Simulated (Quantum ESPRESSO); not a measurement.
# Li₂FeS₂ seen along its three axes

Li₂FeS₂ (space group P3̄m1, No. 164), a = 3.758 Å and c = 6.086 Å. The picture shows the structure after relaxing cell and atoms with vdW-DF in Quantum ESPRESSO.

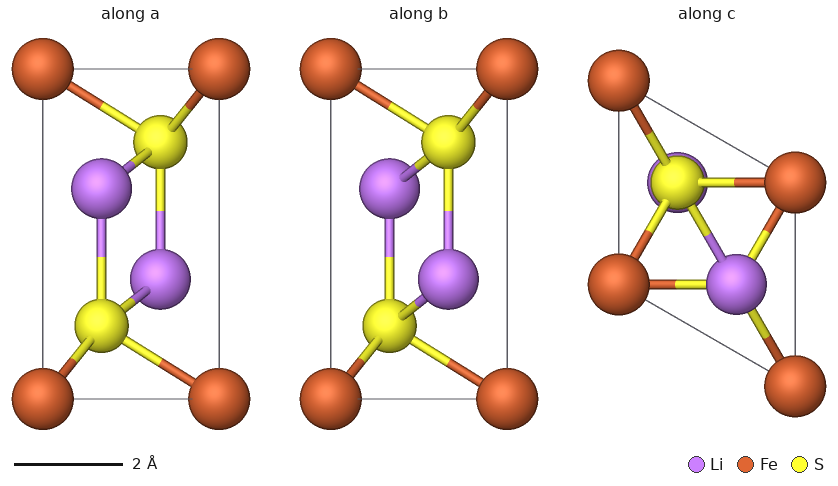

Down c the outline of the cell is a rhombus with angles of 60° and 120°, 3.76 Å on a side. The other two views show the cell's height c = 6.09 Å.

Atoms that lie behind one another merge in such a view: the 12 balls drawn show at 8 places down a, 8 places down b and 6 places down c.

The run says nothing on whether this crystal structure is the stable one.

Cost of the run (Quantum ESPRESSO's pw.x, cell relaxation, vdW-DF-cx, spin-polarised, Li2FeS2, 5 atoms, k-mesh 9×9×4, cutoff 612.3 eV): 3.8 min of wall time on 8 MPI ranks of Arm Neoverse V2, shared host.

[This study's Quantum ESPRESSO runs used version 7.5.]
